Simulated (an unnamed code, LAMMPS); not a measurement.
**Amorphous 30In2O3-70HfO2 (mol %) (83 atoms): cheaper and dearer calculations compared**

One fixed geometry of amorphous 30In2O3-70HfO2 (mol %) (83 atoms) is solved on a ladder of settings. A setting counts as converged where the r.m.s. difference of forces stays under 1 % of the r.m.s. force.

Calculated with the unnamed code; Kohn-Sham DFT, PBE, PAW (set soft_2), plane waves.

## 1. The structure

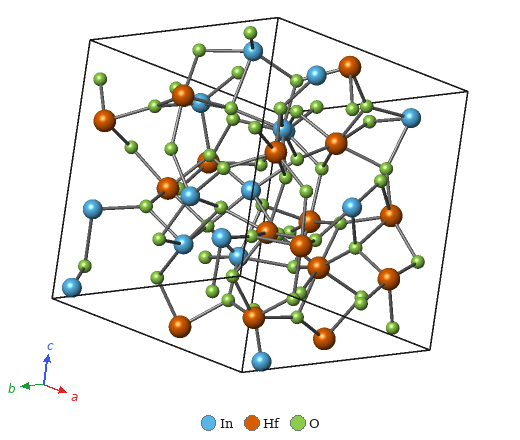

The cell as given, from a free direction (indium blue, hafnium orange, oxygen green). Some periodic images of atoms are drawn too.

The cell holds 83 atoms: 14 In, 16 Hf and 53 O. Cell: a = 10.476 Å, b = 10.476 Å, c = 10.476 Å, α = 90.0°, β = 90.0°, γ = 90.0°. 83 atoms (14 Sc, 16 Zr, 53 O) placed at random at 4.52 g/cm³, melted at 5000 K for 10 ps at fixed volume with the Morse and Coulomb pair potential with partial charges (Pedone, Malavasi, Menziani, Cormack and Segre, J. Phys. Chem. B 110, 11780 (2006)). Quenched from 5000 K to 300 K at 200 K/ps and fixed volume, held 10 ps at zero pressure, then minimised at fixed cell. Then Sc was replaced by In, Zr was replaced by Hf and the cell scaled by 1.022 (the potential has no terms for the new elements, so the cell is a start for a DFT relaxation).

Before any run, some limits are plain. The quench rate of 200 K/ps is many orders above laboratory rates, so the cell is likely richer in defects and strain than a real sample. The network of bonds at the start is that of the classical potential that made the cell, and needn't be the one that DFT or experiment would give. Only the Γ point is sampled in the main run, in a cell whose shortest periodic width is 10 Å. No spin–orbit coupling is included, so levels derived from the heavy atoms are approximate.

## 2. How the cell was made

A classical potential supplies the starting structure, since it reaches far longer times than DFT.

This step: classical MD, Morse and Coulomb pair potential with partial charges (Pedone, Malavasi, Menziani, Cormack and Segre, J. Phys. Chem. B 110, 11780 (2006)) (LAMMPS 22 Jul 2025 - Update 4).

in.lmp

```
# melt-quench of Sc14Zr16O53
units metal
atom_style charge
boundary p p p
region box block 0 10.2580 0 10.2580 0 10.2580
create_box 3 box
mass 1 44.9559   # Sc
mass 2 91.2240   # Zr
mass 3 15.9990   # O
create_atoms 1 random 14 558078 NULL overlap 1.5 maxtry 2000
create_atoms 2 random 16 558085 NULL overlap 1.5 maxtry 2000
create_atoms 3 random 53 558092 NULL overlap 1.5 maxtry 2000
pair_style hybrid/overlay pedone 5.5 coul/long 8.0
pair_coeff * * coul/long
pair_coeff 1 3 pedone 0.000333 3.144445 3.200000 2.6   # Sc-O
pair_coeff 2 3 pedone 0.206237 2.479675 2.436997 1   # Zr-O
pair_coeff 3 3 pedone 0.042395 1.379316 3.618701 22   # O-O
set type 1 charge 1.8
set type 2 charge 2.4
set type 3 charge -1.2
kspace_style pppm 1.0e-4
neigh_modify delay 0 every 1 check yes
thermo_style custom step time temp pe press density
thermo_modify norm yes
timestep 0.002
thermo 100
min_style cg
minimize 1e-4 1e-4 200 2000
reset_timestep 0
velocity all create 5000 558079 mom yes dist gaussian
fix lim all nve/limit 0.05
fix lan all langevin 5000 5000 0.2 558080 zero yes
thermo 500
run 1000 post no
# [... 10 lines left out ...]
thermo 1666
fix md all npt temp 300 300 0.2 iso 0 0 2
run 5000 post no
unfix md
thermo 100
min_style cg
minimize 0 1e-3 2000 20000
write_dump all custom glass.dump id type xs ys zs modify sort id
```

Command:

```console
> lmp -in in.lmp -log none -nocite
```

Numbers of over 12 decimals in the logs are rounded to 6 here.

The log of the run:

```text
LAMMPS (22 Jul 2025 - Update 4)
Created orthogonal box = (0 0 0) to (10.258 10.258 10.258)
Created 14 atoms
Created 16 atoms
Created 53 atoms
PPPM initialization ...
  G vector (1/distance) = 0.38794824
  grid = 12 12 12
  estimated relative force accuracy = 4.683347e-05
   Step          Time           Temp          PotEng         Press         Density
         0   0              0             -2.9614452      1166629.9      4.5180616
        71   0.142          0             -13.434536      14217.267      4.5180616
Minimization stats:
  Stopping criterion = energy tolerance
  Energy initial, next-to-last, final =
     -2.96144519845143  -13.4338996583323  -13.4345360620426
  Force two-norm initial, final = 293.01372 1.6651147
  Iterations, force evaluations = 71 91
   Step          Time           Temp          PotEng         Press         Density
[... 12 lines left out ...]
[... 1 line left out ...]
   Step          Time           Temp          PotEng         Press         Density
[... 12 lines left out ...]
   Step          Time           Temp          PotEng         Press         Density
[... 3 lines left out ...]
     21658   43.316         310.4699      -13.536835     -6681.7326      4.5036786
     22750   45.5           330.41401     -13.535844      10945.449      4.5278971
   Step          Time           Temp          PotEng         Press         Density
     22750   45.5           330.41401     -13.535844      10945.442      4.5278971
     22772   45.544         330.41401     -13.578108     -7550.9046      4.5278971
Minimization stats:
  Stopping criterion = linesearch alpha is zero
  Energy initial, next-to-last, final =
     -13.5358436168876  -13.5781075561135  -13.5781075561135
  Force two-norm initial, final = 12.713721 0.13135535
  Iterations, force evaluations = 22 73
```

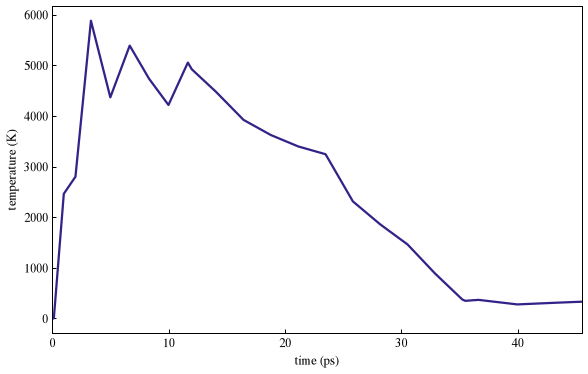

Temperature, plotted against time.

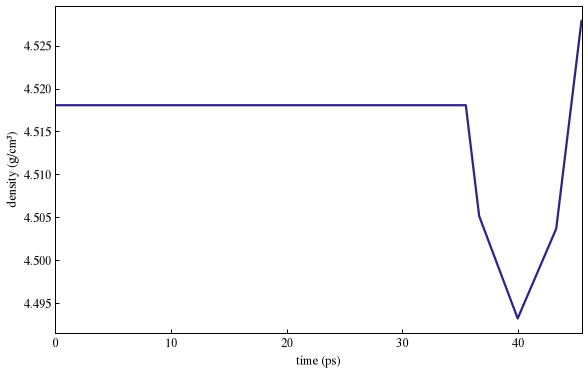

Density against time.

## 3. Plane-wave single point

This run is the reference for what follows, at a cutoff of 420 eV.

input.yaml

```yaml
crystal:
  lattice:
    - [10.47608, 0.0, 0.0]
    - [0.0, 10.47608, 0.0]
    - [0.0, 0.0, 10.47608]
  atoms:
    - { symbol: In, position: [0.30088, 0.6778, 0.81473] }
    - { symbol: In, position: [0.40892, 0.33134, 0.71376] }
    - { symbol: In, position: [0.30117, 0.65859, 0.26603] }
    - { symbol: In, position: [0.77557, 0.71239, 0.84396] }
    - { symbol: In, position: [0.03595, 0.89026, 0.34596] }
    - { symbol: In, position: [0.94299, 0.22399, 0.90012] }
    - { symbol: In, position: [0.057, 0.19268, 0.18024] }
    - { symbol: In, position: [0.11103, 0.45426, 0.3799] }
    - { symbol: In, position: [0.271, 0.03974, 0.85691] }
    - { symbol: In, position: [0.99934, 0.90104, 0.03283] }
    - { symbol: In, position: [0.27319, 0.40493, 0.98275] }
    - { symbol: In, position: [0.51395, 0.56771, 0.52766] }
    - { symbol: In, position: [0.59257, 0.09198, 0.4428] }
    - { symbol: In, position: [0.65692, 0.73628, 0.32598] }
    - { symbol: Hf, position: [0.65199, 0.96952, 0.71105] }
    - { symbol: Hf, position: [0.75696, 0.40658, 0.76407] }
    - { symbol: Hf, position: [0.06221, 0.51882, 0.76049] }
    - { symbol: Hf, position: [0.56133, 0.18143, 0.98481] }
    - { symbol: Hf, position: [0.32066, 0.04178, 0.21184] }
    - { symbol: Hf, position: [0.49681, 0.82468, 0.01729] }
    - { symbol: Hf, position: [0.21612, 0.13966, 0.55262] }
    - { symbol: Hf, position: [0.35095, 0.84127, 0.51223] }
    - { symbol: Hf, position: [0.87459, 0.61633, 0.51372] }
    - { symbol: Hf, position: [0.56518, 0.50613, 0.04466] }
    - { symbol: Hf, position: [0.96583, 0.54287, 0.08021] }
    - { symbol: Hf, position: [0.0322, 0.89095, 0.68671] }
    - { symbol: Hf, position: [0.41232, 0.33551, 0.31551] }
    - { symbol: Hf, position: [0.78009, 0.03961, 0.21458] }
    - { symbol: Hf, position: [0.89981, 0.20737, 0.50829] }
    - { symbol: Hf, position: [0.75639, 0.40305, 0.2835] }
    - { symbol: O, position: [0.89553, 0.87216, 0.20189] }
    - { symbol: O, position: [0.6285, 0.00635, 0.07377] }
    - { symbol: O, position: [0.26224, 0.46754, 0.76456] }
    - { symbol: O, position: [0.59804, 0.69483, 0.13754] }
    - { symbol: O, position: [0.38817, 0.25371, 0.51404] }
    - { symbol: O, position: [0.74206, 0.2036, 0.33881] }
    - { symbol: O, position: [0.93018, 0.43178, 0.90092] }
    - { symbol: O, position: [0.92181, 0.72051, 0.97996] }
    - { symbol: O, position: [0.6729, 0.93416, 0.34581] }
    - { symbol: O, position: [0.66643, 0.54852, 0.87436] }
    - { symbol: O, position: [0.46104, 0.71673, 0.3881] }
    - { symbol: O, position: [0.57468, 0.45015, 0.36478] }
    - { symbol: O, position: [0.06922, 0.98912, 0.86711] }
    - { symbol: O, position: [0.10827, 0.58501, 0.22393] }
    - { symbol: O, position: [0.11996, 0.26812, 0.99828] }
    - { symbol: O, position: [0.9007, 0.11156, 0.06673] }
    - { symbol: O, position: [0.11113, 0.71703, 0.75078] }
    - { symbol: O, position: [0.60394, 0.31685, 0.13397] }
    - { symbol: O, position: [0.73181, 0.24509, 0.8872] }
    - { symbol: O, position: [0.58216, 0.41569, 0.65505] }
    - { symbol: O, position: [0.23408, 0.94549, 0.64745] }
    - { symbol: O, position: [0.38476, 0.45899, 0.14968] }
    - { symbol: O, position: [0.52645, 0.09616, 0.80398] }
    - { symbol: O, position: [0.13758, 0.55083, 0.96046] }
    - { symbol: O, position: [0.33625, 0.86042, 0.89678] }
    - { symbol: O, position: [0.28056, 0.01374, 0.4087] }
    - { symbol: O, position: [0.8638, 0.5807, 0.71275] }
    - { symbol: O, position: [0.39411, 0.6887, 0.63936] }
    - { symbol: O, position: [0.2446, 0.23508, 0.24458] }
    - { symbol: O, position: [0.37063, 0.84974, 0.17319] }
    - { symbol: O, position: [0.8363, 0.88474, 0.74702] }
    - { symbol: O, position: [0.81973, 0.60587, 0.32193] }
    - { symbol: O, position: [0.02509, 0.06513, 0.58735] }
    - { symbol: O, position: [0.95607, 0.80414, 0.51285] }
    - { symbol: O, position: [0.7687, 0.49412, 0.10329] }
    - { symbol: O, position: [0.46074, 0.34982, 0.91703] }
    - { symbol: O, position: [0.09344, 0.27658, 0.46769] }
    - { symbol: O, position: [0.4243, 0.63257, 0.96328] }
    - { symbol: O, position: [0.37482, 0.10119, 0.02595] }
    - { symbol: O, position: [0.73319, 0.10979, 0.58677] }
    - { symbol: O, position: [0.19741, 0.77871, 0.39342] }
    - { symbol: O, position: [0.26026, 0.19745, 0.73955] }
    - { symbol: O, position: [0.30626, 0.49069, 0.39537] }
    - { symbol: O, position: [0.95464, 0.08552, 0.33505] }
    - { symbol: O, position: [0.0551, 0.5342, 0.55369] }
    - { symbol: O, position: [0.95985, 0.36918, 0.22498] }
    - { symbol: O, position: [0.91768, 0.29046, 0.70193] }
    - { symbol: O, position: [0.68341, 0.67856, 0.52854] }
    - { symbol: O, position: [0.5108, 0.95453, 0.56634] }
    - { symbol: O, position: [0.6161, 0.83201, 0.85552] }
    - { symbol: O, position: [0.83359, 0.40548, 0.47822] }
    - { symbol: O, position: [0.13091, 0.99089, 0.16187] }
    - { symbol: O, position: [0.47951, 0.14215, 0.2885] }
kpoints:
  mp_grid: { grid: [1, 1, 1] }
hamiltonian:
  xc: pbe
scf:
  occupations: { method: fermi_dirac, width: 0.05 }
output:
  forces: true
  stress: true
  populations: true
  dos:
    method: { smearing: { sigma: 0.08 } }
    de: 0.1
    projected: { site_lists: { Hf: [Hf], In: [In], O: [O] } }
  eigenvalues: true
  write_density: true
  write_potential: true
  volumetric_format: npy
```

Command:

```console
> dft run input.yaml --threads 4 --pin off --max-ram 15872MiB --backend cpu --events-out ev --progress --plain --runs-dir out
```

The log of the run:

```text
Engine: dft, aarch64-unknown-linux-gnu
Pseudopotentials: kind: paw
Pseudopotential: In, paw, valence charge 13, recommended cutoff 420 eV (normal), In.paw
Pseudopotential: Hf, paw, valence charge 26, recommended cutoff 420 eV (normal), Hf.paw
Pseudopotential: O, paw, valence charge 6, recommended cutoff 420 eV (normal), O.paw
Functional definition: PBE
  parameter kappa = 0.804
  parameter beta = 0.066725
  exchange = pbe_x(kappa = kappa, mu = beta*pi^2/3)
  correlation = pbe_c(beta = beta)
Crystal: 83 atoms, lattice volume = 1149.731 Å³
Basis set: ecut = 420 eV, 22575 PW (Γ), exchange–correlation on 144×144×144 points (8 copies of the dense FFT grid, shifted against one another)
Bands: 550, of which v1, the nominal top of the filled ones, is band 458 counted from 1 (457 counted from 0)
Symmetry: 1 space group operations
Space group: P1 (ITA 1), of the structure as read, at distance tolerance 1.0e-4 Å
k-points: 1
Non-local potential: In, projectors of the file, l = 0: 2, l = 1: 2, l = 2: 2, l = 3: 2
Non-local potential: Hf, projectors of the file, l = 0: 3, l = 1: 2, l = 2: 2, l = 3: 3
Non-local potential: O, projectors of the file, l = 0: 2, l = 1: 2, l = 2: 1
PAW form: soft (Blöchl's): semilocal exchange-correlation on the pseudo side does not see the compensation charge
PAW one-centre angular grid: In, 590 points (default); XC on 64 Gauss nodes
PAW one-centre angular grid: Hf, 590 points (default); XC on 64 Gauss nodes
PAW one-centre angular grid: O, 110 points (default); XC on 64 Gauss nodes
Initial density: superposition of atomic densities (neutral atoms: chi_scale 0, normalization atom), corrected by the library's trained network
Initial wavefunctions: pseudopotential atomic-orbital guess
Functional: x = pbe(κ = 0.804, μ = 0.219515), c = pbe(β = 0.066725)
SCF iter   1: F=—  HF=-360056.767175 eV  |F-HF|=—  |Δ(HF+E_count)|=         —  Δρ=3.66e-3  dr2=1.91e-1  ethr=1.77e-3  ⟨swp⟩=5.0  Hψ=1738  notcnv=0  defer=66
preconditioner: auto → Resta (q_TF=auto, 2.627 Å⁻¹)  ε∞=4.9  [insulator: Δε(μ)=1.877 eV  Ē_g=16.514 eV  σ=0.050 eV  W_gap=1.00  n_scr=364 (ndim 8)  ℏωp=32.6 eV  f_vac=0.090  D(μ)=0.00/eV (n_scr^D=0)  ε∞_Penn≈4.9]
SCF iter   2: F=—  HF=-360056.747223 eV  |F-HF|=—  |Δ(HF+E_count)|=   2.00e-2  Δρ=1.90e-3  dr2=4.10e-2  ethr=2.08e-5  ⟨swp⟩=2.0  Hψ=1027  notcnv=0  defer=81
SCF iter   3: F=—  HF=-360056.745029 eV  |F-HF|=—  |Δ(HF+E_count)|=   2.19e-3  Δρ=8.34e-4  dr2=1.36e-2  ethr=4.48e-6  ⟨swp⟩=2.0  Hψ=825  notcnv=0  defer=81
SCF iter   4: F=—  HF=-360056.744050 eV  |F-HF|=—  |Δ(HF+E_count)|=   9.79e-4  Δρ=2.70e-4  dr2=1.06e-3  ethr=1.49e-6  ⟨swp⟩=2.0  Hψ=808  notcnv=0  defer=81
SCF iter   5: F=—  HF=-360056.744203 eV  |F-HF|=—  |Δ(HF+E_count)|=   1.53e-4  Δρ=1.68e-4  dr2=3.48e-4  ethr=1.16e-7  ⟨swp⟩=2.0  Hψ=923  notcnv=0  defer=81
SCF iter   6: F=—  HF=-360056.744275 eV  |F-HF|=—  |Δ(HF+E_count)|=   7.20e-5  Δρ=5.51e-5  dr2=4.00e-5  ethr=3.80e-8  ⟨swp⟩=2.0  Hψ=923  notcnv=0  defer=81
SCF iter   7: F=—  HF=-360056.745814 eV  |F-HF|=—  |Δ(HF+E_count)|=   1.54e-3  Δρ=3.82e-5  dr2=1.68e-5  ethr=4.37e-9  ⟨swp⟩=2.0  Hψ=1007  notcnv=0  defer=85
SCF iter   8: F=—  HF=-360056.745818 eV  |F-HF|=—  |Δ(HF+E_count)|=   4.28e-6  Δρ=1.30e-5  dr2=2.49e-6  ethr=1.83e-9  ⟨swp⟩=2.0  Hψ=922  notcnv=0  defer=85
SCF iter   9: F=—  HF=-360056.745820 eV  |F-HF|=—  |Δ(HF+E_count)|=   2.26e-6  Δρ=6.84e-6  dr2=5.49e-7  ethr=2.72e-10  ⟨swp⟩=2.0  Hψ=923  notcnv=0  defer=85
SCF iter  10: F=—  HF=-360056.745820 eV  |F-HF|=—  |Δ(HF+E_count)|=   1.48e-7  Δρ=3.81e-6  dr2=1.86e-7  ethr=6.00e-11  ⟨swp⟩=2.0  Hψ=922  notcnv=0  defer=85
SCF iter  11: F=-360056.745820 eV  HF=-360056.745820 eV  |F-HF|=1.53e-8  |Δ(HF+E_count)|=   5.68e-8  Δρ=1.48e-6  dr2=3.72e-8  ethr=1.09e-11  ⟨swp⟩=15.0  Hψ=3952  notcnv=0
SCF 1 converged in 11 iterations: F = -360056.745820 eV  dr2 = 3.72e-8
  greatest PAW one-centre occupation: 0.999 electrons in one spin orbital (limit 2), on the Hf atom at site 25 (counted from 0), in its partial waves of l = 0
SCF converged after 11 iterations
Free energy (F): -360056.745820 eV
Harris-Foulkes:  -360056.745820 eV  (|F-HF|=1.53e-8)
Internal energy: -360056.745820 eV  (E = F + TS)
E sigma→0 (E₀):  -360056.745820 eV
Entropy (-TS):   -0.000000 eV (-0.000 meV/atom)
Fermi energy:    10.840312 eV
--- Per-component energies (eV) ---
  E_band       = -2541.364497
  E_kinetic    = 19314.011262
  E_local      = -141216.250332  (includes V_loc(G=0)·N_el)
  E_nonlocal   = -12161.096535
  E_hartree    = 62745.965880
  E_xc         = -11658.620885
  E_vxc        = -10556.233498  (∫ρ·V_xc dr)
  E_paw        = -177435.555401  (= ΣΔE_a)
  E_vpaw       = 16586.149517  (= ΣTr[D̂ρ^β])
  E_aug_tail   = 0.129352  (compensation charges beyond the density's cutoff)
  E_ewald      = -99645.329162
  E_smearing   = -0.000000  (= −TS)
  E_closure    = -0.000000  (closes the sum)
  Σ components = -360056.745820   (vs F -360056.745820, Δ=0.00e0)
--- Forces (eV/Å), atoms counted from 1 ---
  atom   1  In     0.33836702     0.18825180     0.09912334
  atom   2  In     0.49341229    -0.25144429    -0.49814906
  atom   3  In     0.13516838    -0.15572663    -0.73735959
  atom   4  In    -0.07899417     0.34127455     0.33756958
  atom   5  In     0.37344526     0.39054439     0.15723821
  atom   6  In     0.30538721    -0.27585558     0.01138220
  atom   7  In     0.14800212     0.36870367     0.37575212
  atom   8  In    -0.37400490    -0.50658987    -0.14405263
  atom   9  In     0.50460397    -0.00470748     0.26374144
  atom  10  In     0.01678881     0.45855713    -0.20988778
  atom  11  In    -0.56892797    -0.32533222     0.56192296
  atom  12  In     0.25882521    -0.43984085     0.28653175
  atom  13  In    -0.77839148     0.46151164    -0.09382365
  atom  14  In     0.34042912     0.22274677    -0.16228898
[...]
atom  82  O      0.83270467    -0.06684416     0.22226567
  atom  83  O     -0.72456917     0.32276981    -0.16352688
  max |Σ_I F_I| component: 5.94e-5 eV/Å
--- Stress (GPa, compression-positive) ---
       -7.627023      -0.822160      -1.717428
       -0.822160      -8.840061      -0.056358
       -1.717428      -0.056358      -5.556132
  P = ⅓ Tr σ = -7.3411 GPa (-73.411 kbar)
--- Band table (eV) ---
  k-point 0: bands = ["-51.7747", "-51.6151", "-51.5577", "-51.5498", [... 534 levels ...], "17.4336", "17.5046", "17.5484", "17.5871", "17.6268", "17.6949", "17.7498", "17.8590", "17.8863", "17.9225", "18.0193", "18.1049"]
--- Löwdin populations: 83 sites ---
  site symbol       q [e]
     0     In     11.8320
     1     In     11.8541
     2     In     11.8453
[...]
82      O      6.6996
  spilling = 0.002948 (of n_electrons = 916.000000)
```

Run time: 41 s. Hardware: 4 threads of Arm Neoverse V1, shared host; peak memory 1.9 GiB; 2.5 min of CPU time.

The column dr2 measures how far the density is from self-consistency, as an energy; F and HF (Harris–Foulkes) agree once it is small.

Read from the output:

```yaml
free_energy: -360056.7458 eV
free_energy_per_atom: -4338.0331 eV/atom
scf_cycles: 11
pressure: -7.341 GPa
r_m_s_force_component: 0.5264 eV/Å
longest_force: 2.398 eV/Å
fermi_energy: 10.84 eV
spacing_of_highest_filled_and_lowest_empty_level: 1.816 eV
spilling_of_the_projection: 0.002948
```

The r.m.s. force component of 0.53 eV/Å and the pressure of -7.3 GPa set the scale for the differences below.

[end of part 1 of 3]

[Logs are printed without paths, hosts, clocks, repeated set-up lines and the standing remarks that a program may print on its own settings, such as how far it seeks lower states.]

[Hosts, paths, dates, database ids (printed as entryN), source tags and the programs' standing remarks are cut or masked in the printed files.]
